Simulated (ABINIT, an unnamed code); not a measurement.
# Mo (Im-3m): electron-phonon coupling

Wanted: the coupling constant λ of Mo (Im-3m) at ambient pressure.

Main program and level: ABINIT 10.8.3; DFT PBE, scalar-relativistic, plane waves, PseudoDojo norm-conserving pseudopotentials.

## Step 1: Set-up

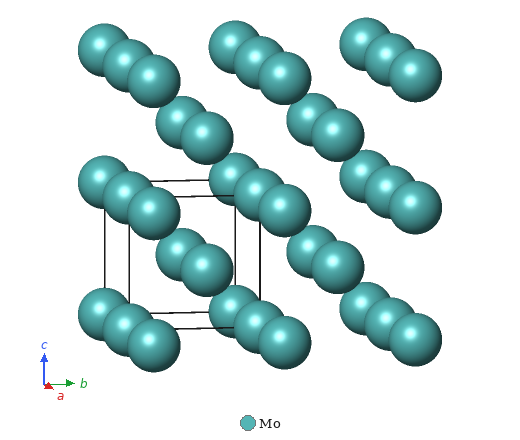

The cell as given, slightly off an axis (molybdenum teal). 2×2×2 cells are drawn. This picture shows the conventional cell, with its axes. Some periodic images of atoms are drawn too.

Coordinates:

```cif
data_structure
_symmetry_space_group_name_H-M 'Im-3m'
_symmetry_Int_Tables_number 229
_cell_length_a 3.1468
_cell_length_b 3.1468
_cell_length_c 3.1468
_cell_angle_alpha 90.000
_cell_angle_beta 90.000
_cell_angle_gamma 90.000
_cell_volume 31.16
loop_
_atom_site_label
_atom_site_type_symbol
_atom_site_symmetry_multiplicity
_atom_site_Wyckoff_symbol
_atom_site_fract_x
_atom_site_fract_y
_atom_site_fract_z
_atom_site_occupancy
Mo1 Mo 2 a 0.00000 0.00000 0.00000 1
```

## Step 2: A probe with smearing

A first run with smearing and empty bands tells whether the crystal has a gap, which decides between fixed occupations and smearing later on.

The input, probe.abi:

```
# ground state
tolvrs 1.0d-08
prtden 1
prtwf 1

# basis, mesh and filling
ecut 36.0
ngkpt 8 8 8
nshiftk 1
shiftk 0.0 0.0 0.0
istwfk *1
occopt 7
tsmear 0.005
nband 13
nstep 100
diemac 9.0
prtebands 0
prtgsr 0

# cell and atoms
acell 3*1.0 Angstrom
rprim 
    -1.573415 1.573415 1.573415
    1.573415 -1.573415 1.573415
    1.573415 1.573415 -1.573415
ntypat 1
znucl 42
natom 1
typat 1
xred 
    0.0 0.0 0.0
pp_dirpath "./pseudo"
pseudos "Mo.upf"
```

On the command line:

```
> OMP_NUM_THREADS=1 mpirun -n 4 abinit probe.abi > probe.log
```

Numbers of over 12 decimals in the logs are rounded to 6 here.

probe.abo, the main output file:

```text
[banners, grids, parts of the stress and lines that vanish by symmetry left out]
- input  file    -> probe.abi
- output file    -> probe.abo
- root for input  files -> probei
[...]
Symmetries : space group Im -3 m (#229); Bravais cI (body-center cubic)
[...]
mpw =        1094          nfft =       27000          nkpt =          29
[...]
== DATASET  1 ==================================================================
[...]
cutoff_energies: {ecut:  36.0, pawecutdg:  -1.0, }
[...]
ETOT  1  -70.235672926810    -7.024E+01 1.224E-01 1.016E+02
 ETOT  2  -70.270530204129    -3.486E-02 7.007E-03 3.117E+01
 ETOT  3  -70.277712047010    -7.182E-03 1.444E-02 3.729E-03
 ETOT  4  -70.277715170280    -3.123E-06 6.971E-04 6.747E-05
 ETOT  5  -70.277715185210    -1.493E-08 9.217E-04 1.983E-07
 ETOT  6  -70.277715185240    -3.054E-11 1.326E-04 2.555E-10
 At SCF step    6       vres2   =  2.55E-10 < tolvrs=  1.00E-08 =>converged.
[...]
sigma(1 1)= -1.28347867E-04  sigma(3 2)=  0.00000000E+00
  sigma(2 2)= -1.28347867E-04  sigma(3 1)=  0.00000000E+00
  sigma(3 3)= -1.28347867E-04  sigma(2 1)=  0.00000000E+00
[...]
convergence: {deltae: -3.054E-11, res2:  2.555E-10, residm:  1.326E-04, diffor: null, }
etotal    :  -7.02777152E+01
[...]
sigma(1 1)= -1.28347867E-04  sigma(3 2)=  0.00000000E+00
  sigma(2 2)= -1.28347867E-04  sigma(3 1)=  0.00000000E+00
  sigma(3 3)= -1.28347867E-04  sigma(2 1)=  0.00000000E+00
[...]
- sigma(1 1)= -3.77612461E+00  sigma(3 2)=  0.00000000E+00
- sigma(2 2)= -3.77612461E+00  sigma(3 1)=  0.00000000E+00
- sigma(3 3)= -3.77612461E+00  sigma(2 1)=  0.00000000E+00
[...]
fcart     -0.0000000000E+00 -0.0000000000E+00 -0.0000000000E+00
           strten     -1.2834786659E-04 -1.2834786659E-04 -1.2834786659E-04
================================================================================

[key lines of the parts left out:]
pressure_GPa:   3.7761E+00
```

It took 4 s on 4 MPI ranks of Intel Xeon Platinum 8488C (Sapphire Rapids), shared host; 15 s of CPU time.

Read from the output:

* volume per atom: 15.58 Å³
* pressure: 3.776 GPa
* gap on the k-mesh: 0 eV

No gap opens on this mesh, so smearing is kept; the printed pressure holds the stress of the finite basis too.

## Step 3: Relaxing the cell and atoms

The harmonic expansion needs vanishing forces, and a free crystal bears no stress, so cell and atoms are brought to rest. Stress is more sensitive to the basis than forces are: the last 3 Ha under the cutoff are smoothed with ecutsm, and the cutoff is raised above that of the later runs.

The input, relax.abi:

```
# relaxation
ionmov 2
optcell 2
dilatmx 1.08
ntime 40
tolmxf 1.0d-05
tolvrs 1.0d-14
prtwf 0
prtden 0
chksymtnons 0

# basis, mesh and filling
ecut 44.0
ecutsm 3.0
ngkpt 12 12 12
nshiftk 1
shiftk 0.0 0.0 0.0
istwfk *1
occopt 7
tsmear 0.01
nband 13
nstep 100
diemac 1000000.0
prtebands 0
prtgsr 0

# cell and atoms
acell 3*1.0 Angstrom
rprim 
    -1.573415 1.573415 1.573415
    1.573415 -1.573415 1.573415
    1.573415 1.573415 -1.573415
ntypat 1
znucl 42
natom 1
typat 1
xred 
    0.0 0.0 0.0
pp_dirpath "./pseudo"
pseudos "Mo.upf"
```

On the command line:

```
> OMP_NUM_THREADS=1 mpirun -n 4 abinit relax.abi > relax.log
```

relax.abo, the main output file:

```text
[banners, grids, parts of the stress and lines that vanish by symmetry left out]
- input  file    -> relax.abi
- output file    -> relax.abo
- root for input  files -> relaxi
[...]
Symmetries : space group Im -3 m (#229); Bravais cI (body-center cubic)
[...]
mpw =        1878          nfft =       46656          nkpt =          72
[...]
== DATASET  1 ==================================================================
[...]
cutoff_energies: {ecut:  44.0, pawecutdg:  -1.0, }
[...]
ETOT  1  -70.235083522683    -7.024E+01 1.894E-01 1.669E+02
 ETOT  2  -70.274634982499    -3.955E-02 2.433E-02 3.565E+01
 ETOT  3  -70.279311839961    -4.677E-03 4.921E-03 4.668E-03
 ETOT  4  -70.279313245572    -1.406E-06 2.815E-03 8.945E-05
 ETOT  5  -70.279313255960    -1.039E-08 1.699E-03 4.029E-07
[...]
At SCF step    8       vres2   =  2.38E-15 < tolvrs=  1.00E-14 =>converged.
[...]
sigma(1 1)= -1.26455360E-04  sigma(3 2)=  0.00000000E+00
  sigma(2 2)= -1.26455360E-04  sigma(3 1)=  0.00000000E+00
  sigma(3 3)= -1.26455360E-04  sigma(2 1)=  0.00000000E+00
[...]
convergence: {deltae: -1.180E-12, res2:  2.377E-15, residm:  5.733E-04, diffor: null, }
etotal    :  -7.02793133E+01
[...]
ETOT  1  -70.278920423697    -7.028E+01 2.224E-04 3.893E+00
[...]
At SCF step    8       vres2   =  3.22E-16 < tolvrs=  1.00E-14 =>converged.
[...]
sigma(1 1)= -2.19595767E-05  sigma(3 2)=  0.00000000E+00
  sigma(2 2)= -2.19595767E-05  sigma(3 1)=  0.00000000E+00
  sigma(3 3)= -2.19595767E-05  sigma(2 1)=  0.00000000E+00
[...]
convergence: {deltae:  5.116E-13, res2:  3.216E-16, residm:  2.420E-06, diffor: null, }
etotal    :  -7.02794018E+01
[...]
ETOT  1  -70.279382583027    -7.028E+01 2.994E-06 1.774E-01
[...]
At SCF step    7       vres2   =  1.25E-15 < tolvrs=  1.00E-14 =>converged.
[...]
sigma(1 1)= -3.92294455E-07  sigma(3 2)=  0.00000000E+00
  sigma(2 2)= -3.92294455E-07  sigma(3 1)=  0.00000000E+00
  sigma(3 3)= -3.92294455E-07  sigma(2 1)=  0.00000000E+00
[...]
convergence: {deltae: -2.132E-12, res2:  1.248E-15, residm:  1.422E-07, diffor: null, }
etotal    :  -7.02794046E+01
[...]
ETOT  1  -70.279404626936    -7.028E+01 2.468E-07 5.901E-05
[...]
ETOT  5  -70.279404634280     8.527E-14 4.009E-08 1.296E-13
 ETOT  6  -70.279404634280    -5.969E-13 2.706E-08 5.389E-16
 At SCF step    6       vres2   =  5.39E-16 < tolvrs=  1.00E-14 =>converged.
[...]
sigma(1 1)= -1.25066359E-09  sigma(3 2)=  0.00000000E+00
  sigma(2 2)= -1.25066358E-09  sigma(3 1)=  0.00000000E+00
  sigma(3 3)= -1.25066359E-09  sigma(2 1)=  0.00000000E+00
[...]
convergence: {deltae: -5.969E-13, res2:  5.389E-16, residm:  2.706E-08, diffor: null, }
etotal    :  -7.02794046E+01
[...]
At Broyd/MD step   4, gradients are converged :
[...]
sigma(1 1)= -1.25066359E-09  sigma(3 2)=  0.00000000E+00
  sigma(2 2)= -1.25066358E-09  sigma(3 1)=  0.00000000E+00
  sigma(3 3)= -1.25066359E-09  sigma(2 1)=  0.00000000E+00
[...]
- sigma(1 1)= -3.67957932E-05  sigma(3 2)=  0.00000000E+00
- sigma(2 2)= -3.67957928E-05  sigma(3 1)=  0.00000000E+00
- sigma(3 3)= -3.67957931E-05  sigma(2 1)=  0.00000000E+00
[...]
fcart     -0.0000000000E+00 -0.0000000000E+00 -0.0000000000E+00
           strten     -1.2506635901E-09 -1.2506635762E-09 -1.2506635866E-09
================================================================================

[key lines of the parts left out:]
pressure_GPa:   3.6796E-05
Total energy (etotal) [Ha]= -7.02794046342803E+01
```

Elapsed: 40 s, on 4 MPI ranks; 2.6 min of CPU time.

The steps of the relaxation:

```
step  energy less that of the first step (eV)  largest force (eV/Å)  volume (Å³)
   1                                   0.0000                0.0000        15.58
   2                                  -0.0024                0.0000        15.76
   3                                  -0.0025                0.0000        15.80
   4                                  -0.0025                0.0000        15.80
```

```
conventional cell, symmetrised  before  after  change
                         a (Å)   3.147  3.161  +0.5 %
                         b (Å)   3.147  3.161  +0.5 %
                         c (Å)   3.147  3.161  +0.5 %
              volume (Å³/atom)   15.58  15.80  +1.4 %
```

The relaxed structure:

```xyz
1
Lattice="-1.5807 1.5807 1.5807 1.5807 -1.5807 1.5807 1.5807 1.5807 -1.5807" Properties=species:S:1:pos:R:3 pbc="T T T"
Mo    0.0000    0.0000    0.0000
```

Read from the output:

| Quantity | Value |
| --- | --- |
| volume per atom | 15.80 Å³ |
| pressure | 3.68e-5 GPa |

The volume changes by +1.4 % in this run and stands +1.4 % from the first cell.

## Step 4: Ground state

The response is built on these wavefunctions, so the potential is converged far more tightly than an energy would need. Smearing stays on, as the first look found no gap above 0.3 eV.

The input, gs.abi:

```
# ground state
tolvrs 1.0d-16
prtden 1
prtwf 1

# basis, mesh and filling
ecut 36.0
ngkpt 12 12 12
nshiftk 1
shiftk 0.0 0.0 0.0
istwfk *1
occopt 7
tsmear 0.01
nband 13
nstep 100
diemac 1000000.0
prtebands 0
prtgsr 0

# cell and atoms
acell 3*1.0 Angstrom
rprim 
    -1.580678951 1.580678951 1.580678951
    1.580678951 -1.580678951 1.580678951
    1.580678951 1.580678951 -1.580678951
ntypat 1
znucl 42
natom 1
typat 1
xred 
    0.0 0.0 0.0
pp_dirpath "./pseudo"
pseudos "Mo.upf"
```

On the command line:

```
> OMP_NUM_THREADS=1 mpirun -n 4 abinit gs.abi > gs.log
```

gs.abo, the main output file:

```text
[banners, grids, parts of the stress and lines that vanish by symmetry left out]
- input  file    -> gs.abi
- output file    -> gs.abo
- root for input  files -> gsi
[...]
Symmetries : space group Im -3 m (#229); Bravais cI (body-center cubic)
[...]
mpw =        1144          nfft =       27000          nkpt =          72
[...]
== DATASET  1 ==================================================================
[...]
cutoff_energies: {ecut:  36.0, pawecutdg:  -1.0, }
[...]
ETOT  1  -70.234266396380    -7.023E+01 1.480E-01 1.016E+02
 ETOT  2  -70.273901157364    -3.963E-02 2.074E-01 2.341E+01
 ETOT  3  -70.279266967927    -5.366E-03 1.213E-02 2.797E-03
 ETOT  4  -70.279269127092    -2.159E-06 1.454E-03 9.515E-05
 ETOT  5  -70.279269147450    -2.036E-08 8.601E-04 3.334E-07
 ETOT  6  -70.279269147513    -6.384E-11 5.595E-04 2.421E-10
 ETOT  7  -70.279269147514    -6.253E-13 3.115E-04 9.676E-12
 ETOT  8  -70.279269147512     1.947E-12 2.589E-04 8.763E-16
 ETOT  9  -70.279269147511     1.066E-12 1.612E-04 1.523E-17
 At SCF step    9       vres2   =  1.52E-17 < tolvrs=  1.00E-16 =>converged.
[...]
sigma(1 1)=  1.93204806E-05  sigma(3 2)=  0.00000000E+00
  sigma(2 2)=  1.93204806E-05  sigma(3 1)=  0.00000000E+00
  sigma(3 3)=  1.93204806E-05  sigma(2 1)=  0.00000000E+00
[...]
convergence: {deltae:  1.066E-12, res2:  1.523E-17, residm:  1.612E-04, diffor: null, }
etotal    :  -7.02792691E+01
[...]
sigma(1 1)=  1.93204806E-05  sigma(3 2)=  0.00000000E+00
  sigma(2 2)=  1.93204806E-05  sigma(3 1)=  0.00000000E+00
  sigma(3 3)=  1.93204806E-05  sigma(2 1)=  0.00000000E+00
[...]
- sigma(1 1)=  5.68428165E-01  sigma(3 2)=  0.00000000E+00
- sigma(2 2)=  5.68428165E-01  sigma(3 1)=  0.00000000E+00
- sigma(3 3)=  5.68428165E-01  sigma(2 1)=  0.00000000E+00
[...]
fcart     -0.0000000000E+00 -0.0000000000E+00 -0.0000000000E+00
           strten      1.9320480643E-05  1.9320480643E-05  1.9320480643E-05
================================================================================

[key lines of the parts left out:]
pressure_GPa:  -5.6843E-01
```

Run time: 8.5 s. Hardware: 4 MPI ranks.

Numbers from this step:

```
pressure : -0.5684 GPa
```

The cell stands at -0.57 GPa: the relaxation ran with a smoothed and higher cutoff, and the difference is a stress of the finite basis.

(Continued in part 2 of 6.)

[Host names and launcher messages were left out of these logs when they were recorded.]

[Logs are printed without paths, hosts, clocks, repeated set-up lines and the standing remarks that a program may print on its own settings, such as how far it seeks lower states.]

[Hosts, paths, dates, database ids (printed as entryN), source tags and the programs' standing remarks are cut or masked in the printed files.]
